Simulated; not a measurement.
Field-gradient calculation of BaCd$_{23}$S$_{24}$ (part 1 of 3)

System: BaCd$_{23}$S$_{24}$ (defect cell, 48 atoms in the cell).
Method: DFT, PBE, plane waves, PAW, no spin polarisation.

The structure derives from an entry of the Crystallography Open Database.

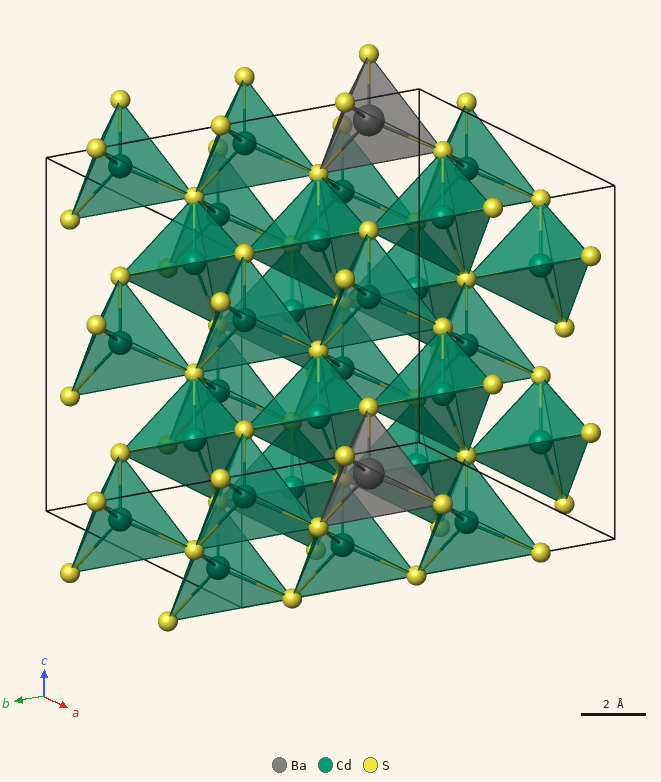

**Figure 1.** The structure (polyhedral view of the cell of the calculation, seen at an oblique angle; polyhedra are completed across the faces of the cell). An atom can appear more than once, as a periodic image.

Input
```yaml
crystal:
  lattice:
    - [8.3, 0.0, 0.0]
    - [-6.225, 10.7820162771, 0.0]
    - [0.0, 0.0, 13.474]
  atoms:
    - { symbol: Ba, position: [0.1666666666, 0.2222222222, 0.0] }
    - { symbol: Cd, position: [0.1666666666, 0.2222222222, 0.5] }
    - { symbol: Cd, position: [0.1666666666, 0.5555555556, 0.0] }
    - { symbol: Cd, position: [0.1666666666, 0.5555555556, 0.5] }
    - { symbol: Cd, position: [0.1666666666, 0.8888888889, 0.0] }
    - { symbol: Cd, position: [0.1666666666, 0.8888888889, 0.5] }
    - { symbol: Cd, position: [0.6666666666, 0.2222222222, 0.0] }
    - { symbol: Cd, position: [0.6666666666, 0.2222222222, 0.5] }
    - { symbol: Cd, position: [0.6666666666, 0.5555555556, 0.0] }
    - { symbol: Cd, position: [0.6666666666, 0.5555555556, 0.5] }
    - { symbol: Cd, position: [0.6666666666, 0.8888888889, 0.0] }
    - { symbol: Cd, position: [0.6666666666, 0.8888888889, 0.5] }
    - { symbol: Cd, position: [0.3333333334, 0.1111111111, 0.25] }
    - { symbol: Cd, position: [0.3333333334, 0.1111111111, 0.75] }
    - { symbol: Cd, position: [0.3333333334, 0.4444444444, 0.25] }
    - { symbol: Cd, position: [0.3333333334, 0.4444444444, 0.75] }
    - { symbol: Cd, position: [0.3333333334, 0.7777777778, 0.25] }
    - { symbol: Cd, position: [0.3333333334, 0.7777777778, 0.75] }
    - { symbol: Cd, position: [0.8333333334, 0.1111111111, 0.25] }
    - { symbol: Cd, position: [0.8333333334, 0.1111111111, 0.75] }
    - { symbol: Cd, position: [0.8333333334, 0.4444444444, 0.25] }
    - { symbol: Cd, position: [0.8333333334, 0.4444444444, 0.75] }
    - { symbol: Cd, position: [0.8333333334, 0.7777777778, 0.25] }
    - { symbol: Cd, position: [0.8333333334, 0.7777777778, 0.75] }
    - { symbol: S, position: [0.1666666666, 0.2222222222, 0.1875] }
    - { symbol: S, position: [0.1666666666, 0.2222222222, 0.6875] }
    - { symbol: S, position: [0.1666666666, 0.5555555556, 0.1875] }
    - { symbol: S, position: [0.1666666666, 0.5555555556, 0.6875] }
    - { symbol: S, position: [0.1666666666, 0.8888888889, 0.1875] }
    - { symbol: S, position: [0.1666666666, 0.8888888889, 0.6875] }
    - { symbol: S, position: [0.6666666666, 0.2222222222, 0.1875] }
    - { symbol: S, position: [0.6666666666, 0.2222222222, 0.6875] }
    - { symbol: S, position: [0.6666666666, 0.5555555556, 0.1875] }
    - { symbol: S, position: [0.6666666666, 0.5555555556, 0.6875] }
    - { symbol: S, position: [0.6666666666, 0.8888888889, 0.1875] }
    - { symbol: S, position: [0.6666666666, 0.8888888889, 0.6875] }
    - { symbol: S, position: [0.3333333334, 0.1111111111, 0.4375] }
    - { symbol: S, position: [0.3333333334, 0.1111111111, 0.9375] }
    - { symbol: S, position: [0.3333333334, 0.4444444444, 0.4375] }
    - { symbol: S, position: [0.3333333334, 0.4444444444, 0.9375] }
    - { symbol: S, position: [0.3333333334, 0.7777777778, 0.4375] }
    - { symbol: S, position: [0.3333333334, 0.7777777778, 0.9375] }
    - { symbol: S, position: [0.8333333334, 0.1111111111, 0.4375] }
    - { symbol: S, position: [0.8333333334, 0.1111111111, 0.9375] }
    - { symbol: S, position: [0.8333333334, 0.4444444444, 0.4375] }
    - { symbol: S, position: [0.8333333334, 0.4444444444, 0.9375] }
    - { symbol: S, position: [0.8333333334, 0.7777777778, 0.4375] }
    - { symbol: S, position: [0.8333333334, 0.7777777778, 0.9375] }
kpoints:
  mp_grid: { grid: [3, 2, 2] }
scf:
  occupations: { method: fermi_dirac, width: 0.01 }
  mixing: { preconditioner: kerker_dos }
hamiltonian:
  xc: pbe
  pseudopotentials: { kind: paw }
output:
  forces: true
  stress: true
  populations: true
  efg:
    quadrupole_moments_barn: { Ba: 0.236, S: -0.0694 }
    contact_densities: true
  write_density: true
  write_potential: true
  elf: true
  volumetric_format: npy
```

Launched with:
```bash
dft run input.yaml --threads 4 --pin off --max-ram 10240MiB --backend cpu --events-out ev --progress --plain --runs-dir out
```

What the program printed
```
Cd, Ba: output.efg is read without spin–orbit coupling, which moves field gradients at and beside such atoms by some per cent and up to a factor of two; PAW files take it under magnetization.noncollinear and magnetization.spin_orbit
Engine: dft, aarch64-unknown-linux-gnu
Pseudopotentials: kind: paw
Pseudopotential: Ba, paw, valence charge 10, recommended cutoff 420 eV (normal), Ba.paw
Pseudopotential: Cd, paw, valence charge 20, recommended cutoff 420 eV (normal), Cd.paw
Pseudopotential: S, paw, valence charge 6, recommended cutoff 420 eV (normal), S.paw
Functional definition: PBE
  parameter kappa = 0.804
  parameter beta = 0.06672455060314922
  exchange = pbe_x(kappa = kappa, mu = beta*pi^2/3)
  correlation = pbe_c(beta = beta)
Crystal: 48 atoms, lattice volume = 1205.798 Å³
Basis set: ecut = 420 eV, 23595 PW (Γ), exchange–correlation on 120×180×192 points (8 copies of the dense FFT grid, shifted against one another)
Bands: 369, of which v1, the nominal top of the filled ones, is band 307 counted from 1 (306 counted from 0)
Symmetry: 1 space group operations
Space group: P1 (ITA 1), of the structure as read, at distance tolerance 1.1e-4 Å
k-points: 8 of 12 (time reversal used)
Non-local potential: Ba, projectors of the file, l = 0: 3, l = 1: 2, l = 2: 2, l = 3: 2
Non-local potential: Cd, projectors of the file, l = 0: 3, l = 1: 2, l = 2: 2, l = 3: 1
Non-local potential: S, projectors of the file, l = 0: 2, l = 1: 2, l = 2: 2
PAW form: soft (Blöchl's): semilocal exchange-correlation on the pseudo side does not see the compensation charge
PAW one-centre angular grid: Ba, 194 points (default); XC on 64 Gauss nodes
PAW one-centre angular grid: Cd, 590 points (default); XC on 64 Gauss nodes
PAW one-centre angular grid: S, 110 points (default); XC on 64 Gauss nodes
Initial density: superposition of atomic densities (neutral atoms: chi_scale 0, normalization atom), corrected by the library's trained network
Initial wavefunctions: pseudopotential atomic-orbital guess
Functional: x = pbe(κ = 0.804, μ = 0.2195149727645171), c = pbe(β = 0.06672455060314922)
SCF iter   1: F=—  HF=-217481.925742 eV  |F-HF|=—  |Δ(HF+E_count)|=         —  Δρ=8.70e-4  dr2=1.77e-2  ethr=1.77e-3  ⟨swp⟩=5.2  Hψ=10005  notcnv=0  defer=272
SCF iter   2: F=—  HF=-217481.937479 eV  |F-HF|=—  |Δ(HF+E_count)|=   1.17e-2  Δρ=5.36e-4  dr2=9.13e-3  ethr=2.88e-6  ⟨swp⟩=3.0  Hψ=7449  notcnv=0  defer=458
SCF iter   3: F=—  HF=-217481.936379 eV  |F-HF|=—  |Δ(HF+E_count)|=   1.10e-3  Δρ=2.69e-4  dr2=1.92e-3  ethr=1.49e-6  ⟨swp⟩=2.2  Hψ=4239  notcnv=0  defer=458
SCF iter   4: F=—  HF=-217481.936625 eV  |F-HF|=—  |Δ(HF+E_count)|=   2.46e-4  Δρ=1.39e-4  dr2=2.60e-4  ethr=3.13e-7  ⟨swp⟩=2.0  Hψ=4934  notcnv=0  defer=458
SCF iter   5: F=—  HF=-217481.936972 eV  |F-HF|=—  |Δ(HF+E_count)|=   3.47e-4  Δρ=5.33e-5  dr2=2.54e-5  ethr=4.23e-8  ⟨swp⟩=2.0  Hψ=4674  notcnv=0  defer=458
SCF iter   6: F=—  HF=-217481.937281 eV  |F-HF|=—  |Δ(HF+E_count)|=   3.09e-4  Δρ=2.00e-5  dr2=5.49e-6  ethr=4.14e-9  ⟨swp⟩=2.0  Hψ=4498  notcnv=0  defer=458
SCF iter   7: F=—  HF=-217481.937290 eV  |F-HF|=—  |Δ(HF+E_count)|=   9.38e-6  Δρ=7.91e-6  dr2=9.26e-7  ethr=8.94e-10  ⟨swp⟩=2.0  Hψ=4746  notcnv=0  defer=458
SCF iter   8: F=—  HF=-217481.937292 eV  |F-HF|=—  |Δ(HF+E_count)|=   1.40e-6  Δρ=3.29e-6  dr2=4.05e-7  ethr=1.51e-10  ⟨swp⟩=2.0  Hψ=4582  notcnv=0  defer=458
SCF iter   9: F=-217481.937292 eV  HF=-217481.937292 eV  |F-HF|=7.97e-9  |Δ(HF+E_count)|=   1.09e-7  Δρ=1.09e-6  dr2=2.82e-8  ethr=1.63e-11  ⟨swp⟩=15.8  Hψ=25148  notcnv=0
SCF 1 converged in 9 iterations: F = -217481.937292 eV  dr2 = 2.82e-8
  greatest PAW one-centre occupation: 1.000 electrons in one spin orbital (limit 2), on the Cd atom at site 6 (counted from 0), in its partial waves of l = 0
```

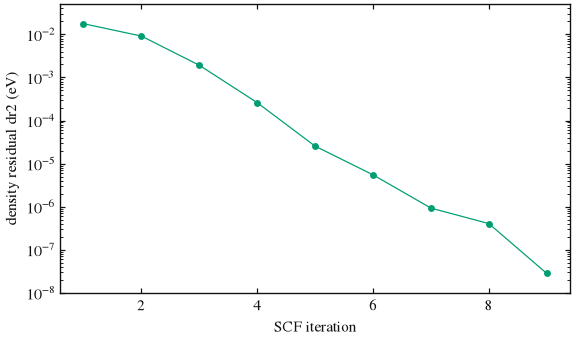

**Figure 2.** Convergence of the self-consistent field: density residual dr2 against the SCF iteration. The residual falls at every step.

```
SCF converged after 9 iterations
Free energy (F): -217481.937292 eV
Harris-Foulkes:  -217481.937292 eV  (|F-HF|=7.97e-9)
Internal energy: -217481.937292 eV  (E = F + TS)
E sigma→0 (E₀):  -217481.937292 eV
Fermi energy:    7.436476 eV
--- Per-component energies (eV) ---
  E_band       = -11723.328755
  E_kinetic    = 14366.132724
  E_local      = -94003.477907  (includes V_loc(G=0)·N_el)
  E_nonlocal   = 1519.129076
  E_hartree    = 43160.686819
  E_xc         = -6571.612469
  E_vxc        = -7341.695605  (∫ρ·V_xc dr)
  E_paw        = -113555.405887  (= ΣΔE_a)
  E_vpaw       = -12584.789343  (= ΣTr[D̂ρ^β])
  E_aug_tail   = 0.000363  (compensation charges beyond the density's cutoff)
  E_ewald      = -62397.390010
  E_smearing   = -0.000000  (= −TS)
  E_closure    = 0.000000  (closes the sum)
  Σ components = -217481.937292   (vs F -217481.937292, Δ=0.00e0)
--- Forces (eV/Å), atoms counted from 1 ---
  atom   1  Ba    -0.00107912    -0.00596250    -0.23459163
  atom   2  Cd    -0.00000508    -0.00021151    -0.14546560
  atom   3  Cd     0.05162615     0.13262595    -0.13731068
  atom   4  Cd     0.00524727    -0.00386039    -0.05856867
  atom   5  Cd     0.11685466    -0.01049329    -0.15218265
  atom   6  Cd     0.00019228     0.00716638    -0.05463190
  atom   7  Cd    -0.00323867    -0.17271444    -0.19059852
  atom   8  Cd     0.00000407    -0.00867919    -0.05364353
  atom   9  Cd    -0.05347672     0.09425186    -0.12121709
  atom  10  Cd    -0.00522477    -0.00185222    -0.06084295
  atom  11  Cd    -0.11764490    -0.01898041    -0.14599036
  atom  12  Cd    -0.00017483     0.00720058    -0.05412429
  atom  13  Cd    -0.05234207     0.01314347     0.03473281
  atom  14  Cd     0.12552800    -0.07113675    -0.03268620
  atom  15  Cd    -0.00171724    -0.04897662     0.03314126
  atom  16  Cd    -0.00125416     0.13277269    -0.05031471
  atom  17  Cd     0.00093284     0.00549165    -0.05236986
  atom  18  Cd     0.00575933     0.01309112    -0.03592968
  atom  19  Cd     0.05229216     0.01352529     0.03495577
  atom  20  Cd    -0.12544484    -0.07139687    -0.03518264
  atom  21  Cd     0.00176024     0.00762492    -0.03816455
  atom  22  Cd     0.00127456    -0.00206345    -0.10428090
  atom  23  Cd    -0.00094817     0.00917436    -0.04588093
  atom  24  Cd    -0.00580367    -0.00153316    -0.07517476
  atom  25  S      0.00029889     0.00036014     3.89927797
  atom  26  S     -0.00007922     0.00291098     0.14710344
  atom  27  S     -0.00197634    -0.01917757     0.05461943
  atom  28  S     -0.01090976    -0.00897081     0.05269347
  atom  29  S     -0.01217640     0.00664226     0.06017001
  atom  30  S     -0.01110446    -0.00673804     0.04554161
  atom  31  S      0.00021315     0.01768370     0.03762180
  atom  32  S     -0.00001289     0.02397801     0.03987878
  atom  33  S      0.00216566    -0.01665483     0.04862096
  atom  34  S      0.01097571    -0.00609179     0.05864588
  atom  35  S      0.01227433     0.00781142     0.05839662
  atom  36  S      0.01103089    -0.00563783     0.04600889
  atom  37  S      0.01614708    -0.00743140     0.09262977
  atom  38  S      3.03695657    -1.76025672    -1.15849599
  atom  39  S      0.00070413     0.01956233     0.09643247
  atom  40  S      0.00943950     3.55295923    -1.16286625
  atom  41  S     -0.00087787    -0.00309911     0.04852403
  atom  42  S     -0.02827730    -0.05333325     0.09586563
  atom  43  S     -0.01612579    -0.00768178     0.09231122
  atom  44  S     -3.03520433    -1.76715639    -1.15770002
  atom  45  S     -0.00065694     0.00287832     0.04832805
  atom  46  S     -0.00468088    -0.02234907     0.09233390
  atom  47  S      0.00088637    -0.00460623     0.05012112
  atom  48  S      0.02787318     0.03617719     0.09023433
  max |Σ_I F_I| component: 2.51e-5 eV/Å
--- Stress (GPa, compression-positive) ---
        3.738202      -0.000146      -0.000391
       -0.000146       3.734331       0.000931
       -0.000391       0.000931       4.303840
  P = ⅓ Tr σ = 3.9255 GPa (39.255 kbar)
--- PAW observables at the nuclei: V_zz in 10²¹ V/m², potentials from the cell's mean, atoms counted from 1 ---
  atom   1  Ba V_zz =    -0.468441   η = 0.4345   by run symmetry: allowed   C_q = -2.6731 MHz
            electrostatic potential = -9623.807180 V   contact ρ = 2065494.861909 e/Å³
  atom   2  Cd V_zz =    -0.018559   η = 0.3480   by run symmetry: allowed
            electrostatic potential = -7704.145913 V   contact ρ = 1035900.907020 e/Å³
  atom   3  Cd V_zz =    -0.647227   η = 0.2162   by run symmetry: allowed
            electrostatic potential = -7704.143816 V   contact ρ = 1035901.350528 e/Å³
  atom   4  Cd V_zz =    -0.409692   η = 0.2533   by run symmetry: allowed
            electrostatic potential = -7704.160647 V   contact ρ = 1035901.208145 e/Å³
  atom   5  Cd V_zz =    -0.499124   η = 0.8891   by run symmetry: allowed
            electrostatic potential = -7704.163816 V   contact ρ = 1035901.337823 e/Å³
  atom   6  Cd V_zz =    -0.438962   η = 0.2456   by run symmetry: allowed
            electrostatic potential = -7704.162389 V   contact ρ = 1035901.209748 e/Å³
  atom   7  Cd V_zz =    -0.849836   η = 0.6447   by run symmetry: allowed
            electrostatic potential = -7704.125327 V   contact ρ = 1035901.350701 e/Å³
  atom   8  Cd V_zz =    -0.418970   η = 0.0888   by run symmetry: allowed
            electrostatic potential = -7704.167721 V   contact ρ = 1035901.232965 e/Å³
  atom   9  Cd V_zz =    -0.572819   η = 0.5447   by run symmetry: allowed
            electrostatic potential = -7704.122867 V   contact ρ = 1035901.207462 e/Å³
  atom  10  Cd V_zz =    -0.389729   η = 0.2413   by run symmetry: allowed
            electrostatic potential = -7704.160214 V   contact ρ = 1035901.203181 e/Å³
  atom  11  Cd V_zz =    -0.504060   η = 0.7090   by run symmetry: allowed
            electrostatic potential = -7704.155387 V   contact ρ = 1035901.189865 e/Å³
  atom  12  Cd V_zz =    -0.439997   η = 0.2532   by run symmetry: allowed
            electrostatic potential = -7704.162316 V   contact ρ = 1035901.208495 e/Å³
  atom  13  Cd V_zz =    -0.701322   η = 0.1601   by run symmetry: allowed
            electrostatic potential = -7704.123959 V   contact ρ = 1035901.568944 e/Å³
  atom  14  Cd V_zz =    -0.355952   η = 0.0718   by run symmetry: allowed
            electrostatic potential = -7704.153995 V   contact ρ = 1035901.221880 e/Å³
  atom  15  Cd V_zz =    -0.664998   η = 0.0371   by run symmetry: allowed
            electrostatic potential = -7704.127371 V   contact ρ = 1035901.600066 e/Å³
  atom  16  Cd V_zz =    -0.344218   η = 0.1656   by run symmetry: allowed
            electrostatic potential = -7704.143527 V   contact ρ = 1035901.273336 e/Å³
  atom  17  Cd V_zz =    -0.546468   η = 0.0425   by run symmetry: allowed
            electrostatic potential = -7704.124809 V   contact ρ = 1035901.137409 e/Å³
  atom  18  Cd V_zz =    -0.421358   η = 0.0275   by run symmetry: allowed
            electrostatic potential = -7704.178810 V   contact ρ = 1035901.031946 e/Å³
  atom  19  Cd V_zz =    -0.700708   η = 0.1573   by run symmetry: allowed
            electrostatic potential = -7704.123759 V   contact ρ = 1035901.568785 e/Å³
  atom  20  Cd V_zz =    -0.349598   η = 0.0950   by run symmetry: allowed
            electrostatic potential = -7704.153283 V   contact ρ = 1035901.226526 e/Å³
  atom  21  Cd V_zz =    -0.504890   η = 0.1944   by run symmetry: allowed
            electrostatic potential = -7704.125599 V   contact ρ = 1035901.297627 e/Å³
  atom  22  Cd V_zz =    -0.213672   η = 0.1613   by run symmetry: allowed
            electrostatic potential = -7704.151871 V   contact ρ = 1035901.222015 e/Å³
  atom  23  Cd V_zz =    -0.505878   η = 0.1624   by run symmetry: allowed
            electrostatic potential = -7704.128789 V   contact ρ = 1035901.222457 e/Å³
  atom  24  Cd V_zz =    -0.310954   η = 0.1598   by run symmetry: allowed
```

The run behind this (48 atoms in its input) took 3.2 min of wall time on 4 threads of Arm Neoverse V2, with a peak memory of 7.6 GiB. The host was shared with other jobs. The program was a development build.
